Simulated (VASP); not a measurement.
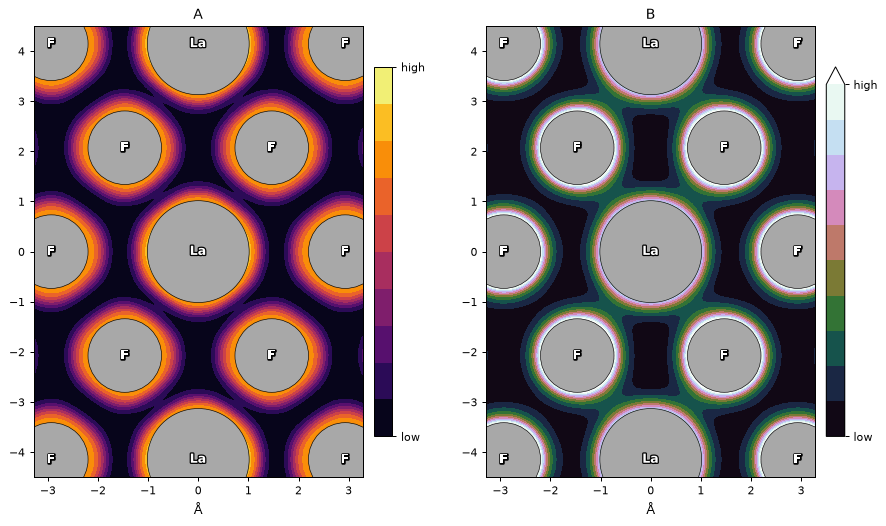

LaF$_{3}$: 2 fields on the (110) plane of the conventional cell, with unlabelled colour scales. Grey discs cover the atomic cores.

Space group Fm-3m; a structure from a database of computed crystals, not necessarily the ambient phase; computed pressure about −16 GPa in this cell.

Theory: VASP 6.6.1, VASP Kohn-Sham DFT of a periodic cell, PBE, VASP PAW PBE potentials, gw, light.

Match the panels to the quantities (electron localisation function and valence pseudo-density).

Answer. Panel A: electron localisation function. Panel B: valence pseudo-density. From the grid: La–F (2.54 Å): ρ is about 0.31 e/Å³ halfway, with its minimum of 0.27 e/Å³ about 1.4 Å from La; the ELF is about 0.15 at the midpoint; an ionic contact with no shared pair. La–F (2.93 Å): ρ at the midpoint is about 0.12 e/Å³; the ELF is about 0.05 at the midpoint (an ionic contact with no shared pair).

Run time: the PBE single point behind this (4 atoms in its input) took 14 s (wall time) on one MPI rank of Intel Xeon Platinum 8488C (Sapphire Rapids). Launch command: `mpirun -np 1 vasp_std > vasp.out`. The host was shared with other jobs, which can slow a run.
